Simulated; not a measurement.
## Run report: ZnO$_{2}$, single-point calculation

System: ZnO$_{2}$ (R-3, 12 atoms in the cell).
Method: DFT PBEsol, scalar-relativistic, plane waves, PAW, no spin polarisation.

The structure derives from a Materials Project entry. Figures and captions count atoms from 1; the log counts them from 0 in places.

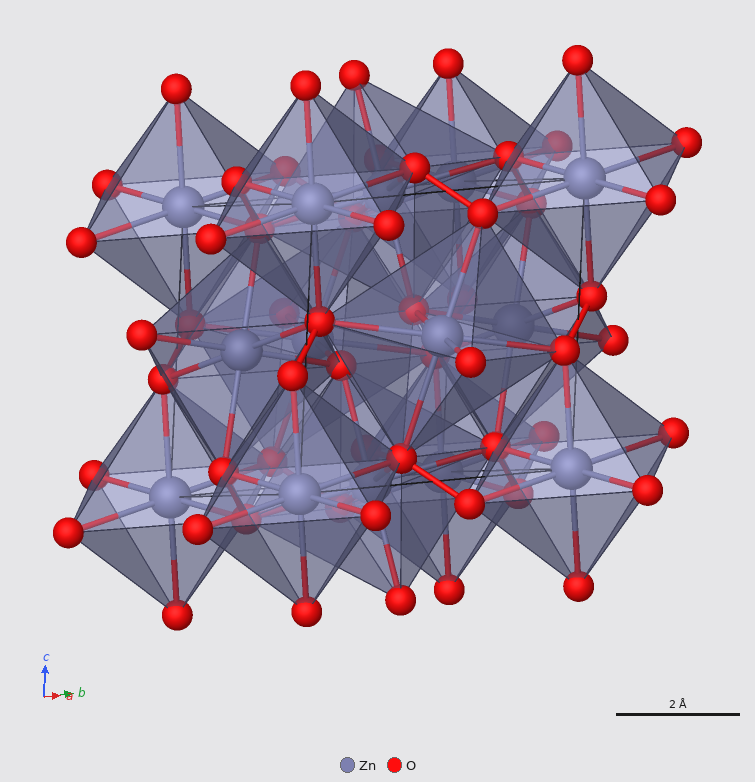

Fig. 1: The structure as given in the input (polyhedral view of the cell of the calculation, seen at an oblique angle; polyhedra are completed across the faces of the cell).

## Input file
```yaml
crystal:
  lattice:
    - [4.7458623424, 0.2355867295, 0.2355867295]
    - [0.2355867295, 4.7458623424, 0.2355867295]
    - [0.2355867295, 0.2355867295, 4.7458623424]
  atoms:
    - { symbol: Zn, position: [0.0, 0.5, 0.5] }
    - { symbol: Zn, position: [0.5, 0.5, 0.0] }
    - { symbol: Zn, position: [0.5, 0.0, 0.5] }
    - { symbol: Zn, position: [0.0, 0.0, 0.0] }
    - { symbol: O, position: [0.4124604578, 0.0875395422, 0.9124604578] }
    - { symbol: O, position: [0.0875395422, 0.9124604578, 0.4124604578] }
    - { symbol: O, position: [0.9124604578, 0.4124604578, 0.0875395422] }
    - { symbol: O, position: [0.5875395422, 0.5875395422, 0.5875395422] }
    - { symbol: O, position: [0.4124604578, 0.4124604578, 0.4124604578] }
    - { symbol: O, position: [0.0875395422, 0.5875395422, 0.9124604578] }
    - { symbol: O, position: [0.9124604578, 0.0875395422, 0.5875395422] }
    - { symbol: O, position: [0.5875395422, 0.9124604578, 0.0875395422] }
basis:
  ecutwfc: 520.0
kpoints:
  mp_grid: { grid: [6, 6, 6] }
hamiltonian:
  xc: pbesol
scf:
  occupations: { method: gaussian, width: 0.05 }
output:
  forces: true
  stress: true
  eigenvalues: true
  write_density: true
  write_potential: true
  elf: true
  volumetric_format: npy
```

Launch command:
```bash
dft run input.yaml --threads 4 --pin off --max-ram 8192MiB --backend cpu --events-out ev --progress --plain --runs-dir out
```

## What the program printed
```
Engine: dft, x86_64-unknown-linux-gnu
Pseudopotentials: kind: paw
Pseudopotential: Zn, paw, valence charge 12, recommended cutoff 420 eV (normal), Zn.paw
Pseudopotential: O, paw, valence charge 6, recommended cutoff 420 eV (normal), O.paw
Functional definition: PBEsol
  exchange = pbesol_x
  correlation = pbesol_c
Crystal: 12 atoms, lattice volume = 106.128 Å³
Basis set: ecut = 520 eV, 2849 PW (Γ), exchange–correlation on 72×72×72 points (8 copies of the dense FFT grid, shifted against one another)
Bands: 60, of which v1, the nominal top of the filled ones, is band 48 counted from 1 (47 counted from 0)
Symmetry: 6 space group operations
Space group: R-3 (ITA 148), of the structure as read, at distance tolerance 4.7e-5 Å
k-points: 40 of 216
Non-local potential: Zn, projectors of the file, l = 0: 2, l = 1: 2, l = 2: 3, l = 3: 1
Non-local potential: O, projectors of the file, l = 0: 2, l = 1: 2, l = 2: 1
PAW form: soft (Blöchl's): semilocal exchange-correlation on the pseudo side does not see the compensation charge
PAW frozen core: Zn, regenerated for the run's functional, and the local potential with it (the file was generated under x = pbe(κ = 0.804, μ = 0.2195149727645171), c = pbe(β = 0.06672455060314922))
PAW frozen core: O, regenerated for the run's functional, and the local potential with it (the file was generated under x = pbe(κ = 0.804, μ = 0.2195149727645171), c = pbe(β = 0.06672455060314922))
PAW one-centre angular grid: Zn, 590 points (default); XC on 64 Gauss nodes
PAW one-centre angular grid: O, 110 points (default); XC on 64 Gauss nodes
Initial density: superposition of atomic densities (neutral atoms: chi_scale 0, normalization atom), corrected by the library's trained network
Initial wavefunctions: pseudopotential atomic-orbital guess
Functional: x = pbesol(κ = 0.804, μ = 0.12345679012345678), c = pbesol(β = 0.046)
SCF iter   1: F=—  HF=-17598.070407 eV  |F-HF|=—  |Δ(HF+E_count)|=         —  Δρ=2.03e-2  dr2=4.06e-1  ethr=1.77e-3  ⟨swp⟩=6.8  Hψ=9978  notcnv=0  defer=26
preconditioner: auto → Resta (q_TF=auto, 2.683 Å⁻¹)  ε∞=7.3  [insulator: Δε(μ)=0.551 eV  Ē_g=14.100 eV  σ=0.050 eV  W_gap=1.00  n_scr=32 (ndim 8)  ℏωp=35.3 eV  f_vac=0.001  D(μ)=0.00/eV (n_scr^D=0)  ε∞_Penn≈7.3]
SCF iter   2: F=—  HF=-17597.972100 eV  |F-HF|=—  |Δ(HF+E_count)|=   9.83e-2  Δρ=7.37e-3  dr2=7.53e-2  ethr=4.23e-4  ⟨swp⟩=2.0  Hψ=3013  notcnv=0  defer=260
SCF iter   3: F=—  HF=-17597.951299 eV  |F-HF|=—  |Δ(HF+E_count)|=   2.08e-2  Δρ=2.07e-3  dr2=6.60e-3  ethr=7.84e-5  ⟨swp⟩=2.0  Hψ=4155  notcnv=0  defer=260
SCF iter   4: F=—  HF=-17597.950261 eV  |F-HF|=—  |Δ(HF+E_count)|=   1.04e-3  Δρ=1.51e-3  dr2=1.78e-3  ethr=6.88e-6  ⟨swp⟩=2.0  Hψ=3807  notcnv=0  defer=260
SCF iter   5: F=—  HF=-17597.949133 eV  |F-HF|=—  |Δ(HF+E_count)|=   1.13e-3  Δρ=3.43e-4  dr2=1.77e-4  ethr=1.86e-6  ⟨swp⟩=2.0  Hψ=4026  notcnv=0  defer=260
SCF iter   6: F=—  HF=-17597.949091 eV  |F-HF|=—  |Δ(HF+E_count)|=   4.28e-5  Δρ=8.93e-5  dr2=7.09e-6  ethr=1.84e-7  ⟨swp⟩=2.1  Hψ=3702  notcnv=0  defer=260
SCF iter   7: F=—  HF=-17597.949124 eV  |F-HF|=—  |Δ(HF+E_count)|=   3.31e-5  Δρ=3.57e-5  dr2=8.60e-7  ethr=7.38e-9  ⟨swp⟩=2.0  Hψ=3993  notcnv=0  defer=260
SCF iter   8: F=—  HF=-17597.949123 eV  |F-HF|=—  |Δ(HF+E_count)|=   4.40e-7  Δρ=2.94e-5  dr2=4.95e-7  ethr=8.96e-10  ⟨swp⟩=2.0  Hψ=3771  notcnv=0  defer=260
SCF iter   9: F=-17597.949123 eV  HF=-17597.949123 eV  |F-HF|=1.26e-7  |Δ(HF+E_count)|=   2.22e-7  Δρ=1.04e-5  dr2=6.39e-8  ethr=1.04e-10  ⟨swp⟩=13.2  Hψ=19500  notcnv=0
SCF 1 converged in 9 iterations: F = -17597.949123 eV  dr2 = 6.39e-8
  greatest PAW one-centre occupation: 0.995 electrons in one spin orbital (limit 2), on the Zn atom at site 3 (counted from 0), in its partial waves of l = 2
SCF converged after 9 iterations
Free energy (F): -17597.949123 eV
Harris-Foulkes:  -17597.949123 eV  (|F-HF|=1.26e-7)
Internal energy: -17597.949121 eV  (E = F + TS)
E sigma→0 (E₀):  -17597.949122 eV
Entropy (-TS):   -0.000002 eV (-0.000 meV/atom)
Fermi energy:    10.753248 eV
--- Per-component energies (eV) ---
  E_band       = 260.780202
  E_kinetic    = 1926.884636
  E_local      = -8218.097639  (includes V_loc(G=0)·N_el)
  E_nonlocal   = 2884.092707
  E_hartree    = 3264.269949
  E_xc         = -1120.930226
  E_vxc        = -952.657753  (∫ρ·V_xc dr)
  E_paw        = -8404.612294  (= ΣΔE_a)
  E_vpaw       = -1907.971722  (= ΣTr[D̂ρ^β])
  E_aug_tail   = 0.005904  (compensation charges beyond the density's cutoff)
  E_ewald      = -7933.033881
  E_core_change = 3.471723  (= ΣΔE_core)
  E_smearing   = -0.000002  (= −TS)
  E_closure    = -0.000000  (closes the sum)
  Σ components = -17597.949123   (vs F -17597.949123, Δ=0.00e0)
--- Forces (eV/Å), atoms counted from 1 ---
  atom   1  Zn    -0.00000000     0.00000000     0.00000000
  atom   2  Zn     0.00000000    -0.00000000     0.00000000
  atom   3  Zn    -0.00000000    -0.00000000    -0.00000000
  atom   4  Zn     0.00000000     0.00000000    -0.00000000
  atom   5  O     -0.97643784     1.51967192    -1.04433317
  atom   6  O      1.51967192    -1.04433317    -0.97643784
  atom   7  O     -1.04433317    -0.97643784     1.51967192
  atom   8  O     -1.07441322    -1.07441322    -1.07441322
  atom   9  O      1.07441322     1.07441322     1.07441322
  atom  10  O      1.04433317     0.97643784    -1.51967192
  atom  11  O     -1.51967192     1.04433317     0.97643784
  atom  12  O      0.97643784    -1.51967192     1.04433317
  max |Σ_I F_I| component: 2.22e-16 eV/Å
--- Stress (GPa, compression-positive) ---
       18.154974     -11.392165     -11.392165
      -11.392165      18.154974     -11.392165
      -11.392165     -11.392165      18.154974
  P = ⅓ Tr σ = 18.1550 GPa (181.550 kbar)
--- Band table (eV; the first three rows and the last of 40) ---
  k-point 0: bands = ["-13.4965", "-12.7699", "-12.7699", "-11.6220", "-7.1941", "-5.5328", "-5.5328", "-5.0411", "1.4535", "1.7733", "1.9440", "1.9440", "2.6391", "2.8518", "2.8518", "3.4108", "3.4108", "3.8790", "3.8790", "3.9474", "4.1747", "4.1747", "4.4966", "4.5138", "4.5138", "4.5713", "4.6387", "4.6387", "4.7577", "4.8075", "4.8075", "4.8824", "5.0173", "5.0789", "5.0789", "5.2555", "5.2555", "5.3871", "5.3871", "5.5830", "6.9542", "6.9542", "7.3045", "10.0224", "10.0224", "10.1161", "10.6329", "10.6329", "11.2629", "13.6081", "14.9195", "14.9195", "15.0765", "17.6530", "17.6530", "18.0939", "20.0810", "20.0810", "20.6748", "21.5343"]
  k-point 1: bands = ["-13.4448", "-12.8050", "-12.7637", "-11.6280", "-7.2201", "-5.5380", "-5.5199", "-5.0937", "1.4451", "1.6225", "1.8359", "1.9472", "2.6482", "2.8172", "2.9023", "3.2494", "3.4228", "3.6171", "3.8669", "3.9836", "4.0082", "4.2121", "4.2396", "4.4768", "4.5658", "4.6083", "4.6522", "4.7890", "4.8300", "4.8887", "4.9039", "4.9382", "5.0625", "5.0748", "5.1358", "5.3438", "5.4811", "5.5247", "5.5838", "5.8657", "6.9524", "7.1258", "7.4777", "9.8229", "9.9212", "10.0737", "10.3513", "10.6056", "11.2057", "13.5388", "14.8188", "15.0037", "15.3122", "17.4299", "17.6541", "18.0089", "19.9934", "20.1343", "20.6926", "20.7935"]
  k-point 2: bands = ["-13.3093", "-12.9089", "-12.7513", "-11.6387", "-7.2719", "-5.5420", "-5.4851", "-5.2108", "1.3245", "1.3859", "1.6898", "1.9233", "2.5854", "2.8628", "3.0030", "3.0816", "3.3810", "3.4885", "3.6917", "3.8203", "4.0446", "4.1524", "4.3396", "4.3466", "4.5535", "4.6406", "4.6785", "4.7582", "4.8525", "4.9342", "5.0018", "5.0523", "5.0894", "5.1816", "5.2548", "5.3884", "5.5962", "5.7732", "6.0436", "6.6880", "6.9480", "7.7004", "8.0647", "9.1816", "9.5158", "9.7273", "10.0579", "10.5446", "11.1142", "13.5902", "14.5185", "15.0019", "15.8978", "16.9558", "17.6595", "17.7351", "19.6713", "19.9486", "20.3403", "20.7899"]
  k-point 39: bands = ["-13.0552", "-12.8329", "-12.8329", "-11.5685", "-7.6033", "-5.7380", "-5.6960", "-5.6960", "1.4356", "1.6145", "1.6145", "1.9674", "2.4697", "2.6972", "2.6972", "2.7346", "2.7346", "2.8473", "3.0654", "3.0654", "4.5300", "4.6437", "4.6437", "4.7272", "4.7272", "4.8078", "4.8617", "4.9107", "4.9107", "5.1259", "5.1259", "5.2585", "5.8994", "6.1694", "6.2116", "6.2116", "6.7107", "6.7107", "7.4240", "7.4240", "7.7716", "7.7716", "7.8894", "8.1319", "8.1319", "8.3109", "8.6564", "8.6564", "11.7645", "14.7695", "15.4245", "15.4245", "16.7025", "16.7025", "17.0579", "17.2132", "17.4727", "17.4727", "17.8307", "18.8619"]
```

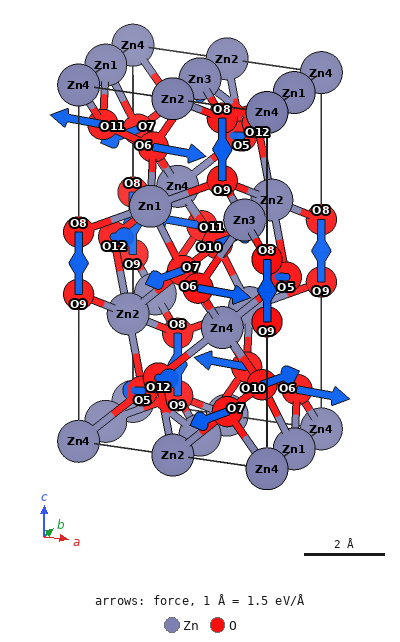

Fig. 2: Forces on the atoms as blue arrows (ball-and-stick view of the cell 3 times as large as that of the calculation, set on its symmetry axes, seen slightly off an axis; atoms are numbered from 1 in the order of the input). The largest act on O5, O6, O7, O10, O11, O12 (2.09 eV/Å); O8, O9 (1.86 eV/Å). The geometry is not a stationary point of this energy.

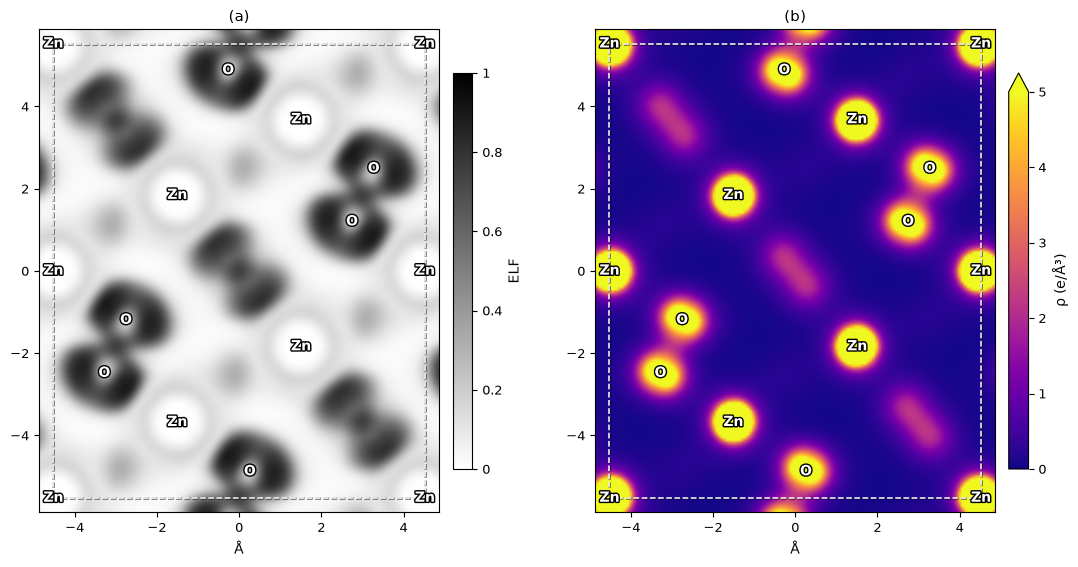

Fig. 3: (a) electron localisation function; (b) valence electron density on the (110) plane of the conventional cell. The section cuts through Zn and O sites. O–O (1.39 Å): the density is about 2.2 e/Å³ at the midpoint; the ELF peaks at about 0.75 between the atoms (a covalent bond). Zn–O (2.14 Å): ρ at the midpoint is about 0.42 e/Å³; the ELF is about 0.20 at the midpoint. Away from the nuclei the density in this plane falls to 0.05 e/Å³ at its lowest. In a PAW calculation such maps are meaningful between the atoms, not at the nuclei.

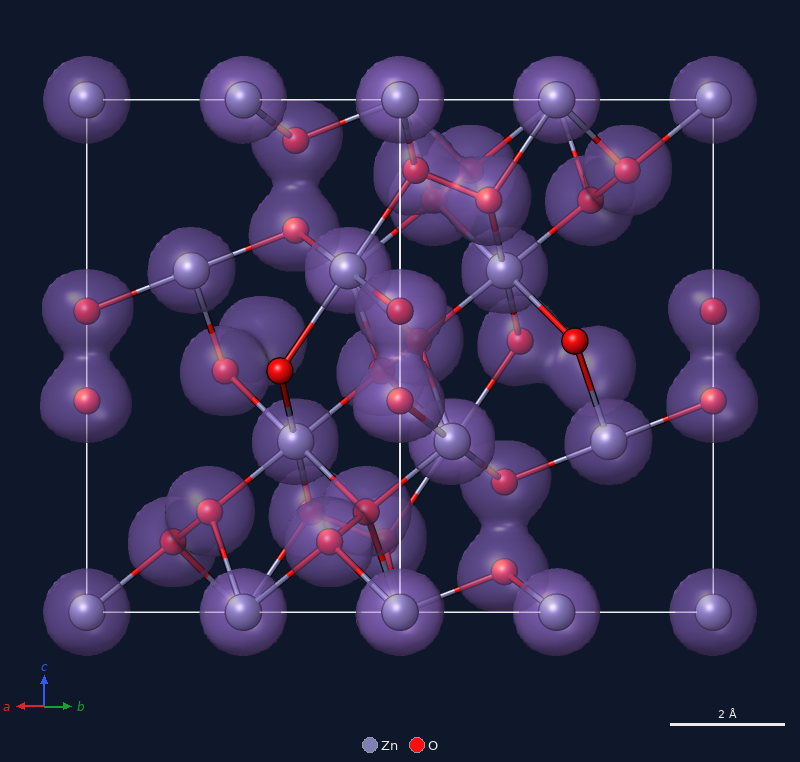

Fig. 4: Isosurface of the valence electron density at 0.8 e/Å³ (purple), seen along [110]. Sticks mark near contacts. The outline is the cell set on symmetry axes. At this value the density breaks into separate islands; it holds about 75 % of the electrons treated as valence. It is pinched off along the Zn–O (1.98 Å), Zn–O (2.04 Å) and Zn–O (2.14 Å) contacts. On the grid the lowest density along these lines, outside the cores, is 2.2 e/Å³ (O–O, 1.39 Å), 0.6 e/Å³ (Zn–O, 1.98 Å), 0.53 e/Å³ (Zn–O, 2.04 Å) and 0.42 e/Å³ (Zn–O, 2.14 Å).

## Results in brief

- outcome: converged
- space group (tolerance 0.01 Å): R-3 (148)
- electrons treated: 96
- free energy: −17597.9491 eV
- Fermi energy: 10.753 eV
- gap on the k-point mesh: 0.24 eV
- pressure: 18.15 GPa
- largest force (length of the vector): 2.086 eV/Å
- hardware: 4 threads of Intel Xeon @ 2.50GHz (Skylake/Cascade Lake), 32 GiB of memory available, shared host
- wall time: 7.9 s (CPU time 29 s)
- peak memory: 0.74 GiB

## Notes

The cell is under a pressure of 18.2 GPa at this level, so it is not at its equilibrium volume.
